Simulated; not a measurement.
**Run report: AlB₂H₅O, single-point calculation**

The run: single-point calculation of AlB₂H₅O. Method and program: RKS r2SCAN-D4/def2-TZVPP.

The geometry comes from this level: PBE0-D4/def2-TZVP.

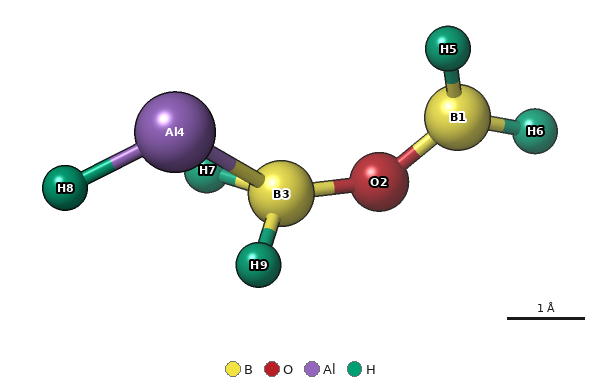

**Figure 1.** The structure as given in the input (ball-and-stick view, seen at a tilt; atoms are numbered from 1 in the order of the input). Sticks mark near contacts. Bond lengths as drawn: Al–B 2.07 Å, Al–H 1.61 Å, B–H 1.20 to 1.24 Å and B–O 1.34 to 1.37 Å.

Input file:
```yaml
crystal:
  periodic: [false, false, false]
  atoms:
    - {symbol: B, position_ang: [1.523984, 1.320356, -0.823492]}
    - {symbol: O, position_ang: [1.394478, 0.341055, 0.083364]}
    - {symbol: B, position_ang: [0.382965, -0.442655, 0.568413]}
    - {symbol: Al, position_ang: [-1.652779, -0.798122, 0.408668]}
    - {symbol: H, position_ang: [0.556163, 1.695864, -1.430093]}
    - {symbol: H, position_ang: [2.614977, 1.785135, -0.992571]}
    - {symbol: H, position_ang: [0.288600, -1.632555, 0.247765]}
    - {symbol: H, position_ang: [-2.244068, -1.964818, 1.347271]}
    - {symbol: H, position_ang: [-0.060664, -0.275922, 1.709609]}
basis:
  gaussian: {orbitals: def2-TZVPP}
hamiltonian: {xc: r2scan, dispersion: d4}
```

Run on 2 threads of Intel Xeon @ 2.50GHz, 11 GiB of memory available, shared host.

Launched with:
```bash
dft run in.yaml --threads 2 --pin off --events-out ev --progress --plain --max-ram 4352MiB
```

What the program printed:
```
Functional definition: r2SCAN
  name "r2SCAN"
  cite "Furness, Kaplan, Ning, Perdew & Sun, J. Phys. Chem. Lett. 11, 8208 (2020) doi:10.1021/acs.jpclett.0c02405"
  cite "Furness, Kaplan, Ning, Perdew & Sun, J. Phys. Chem. Lett. 11, 9248 (2020) doi:10.1021/acs.jpclett.0c03077"
  parent r2scan
  parameter k0 = 0.174
  parameter k1 = 0.065
  parameter a1 = 4.9479
  exchange = r2scan_x(k0 = k0, k1 = k1, a1 = a1)
  correlation = r2scan_c
1053 factors; their error is unknown
mean field evaluation 1: about -10065.1715 eV, gradient 6.5e1 eV
mean field evaluation 2: about -9899.6427 eV, gradient 2.1e2 eV
mean field evaluation 4: about -10075.3026 eV, gradient 2.3e1 eV
mean field evaluation 8: about -10076.8698 eV, gradient 1.0e-1 eV
mean field evaluation 16: about -10076.8587 eV, gradient 6.6e-4 eV
mean field -10076.85865929 eV, -370.3177253889 hartree, gradient 3.5e-5 eV, S^2 0.000000; 0 other end points of the search recorded, 0 dependent functions left out
reference -10076.85867476 eV, -370.3177259572 hartree; 18, 18 occupied and 187, 187 virtual orbitals, 1053 factors
Total energy: -10076.89600804 eV, -370.3190979301 hartree
```

Results in brief:

| quantity | value |
| --- | --- |
| outcome | converged |
| total energy | −10076.8960 eV |
| mean-field energy | −10076.8587 eV |
| dispersion energy | −0.0373 eV |
| SCF solution under orbital rotations | stable |
| wall time | 6 s (CPU time 11 s) |
| peak memory | 0.25 GiB |
